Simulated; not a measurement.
# VBrO monolayer: density of states by spin

VBrO monolayer; a = 3.380 Å and b = 3.775 Å in the plane. Calculated with the PBEsol+U functional (a plane-wave cutoff of 420 eV and 8 × 8 × 1 k-points). An effective U acts on V d (3.25 eV). Moments: V 1.5 μB, all in one direction; whether another order lies lower isn't shown here. The curves are smoothed (Gaussian, σ = 0.19 eV).

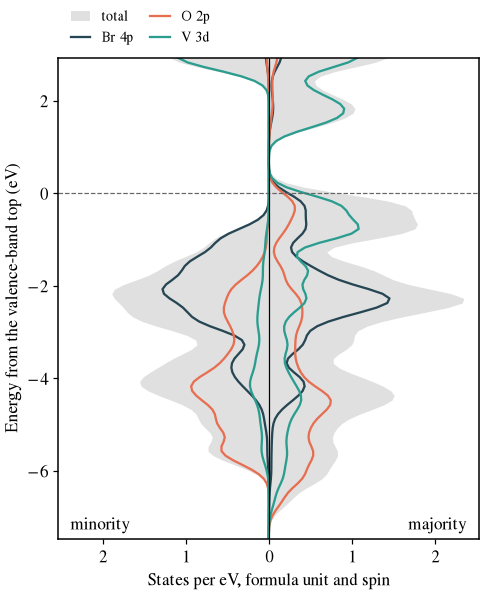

The net spin moment, the surplus of filled majority states, is 2.00 μB per formula unit. The gap is 1.4 eV wide, both spins counted.

The run (SCF, states at listed k-points, fields at the nuclei and DOS, PBEsol+U, spin-polarised, VBrO, 6 atoms, k-mesh 8×8×1, cutoff 420 eV) took 2.7 min on 4 threads of AMD EPYC 7R13 (Zen 3), shared host.
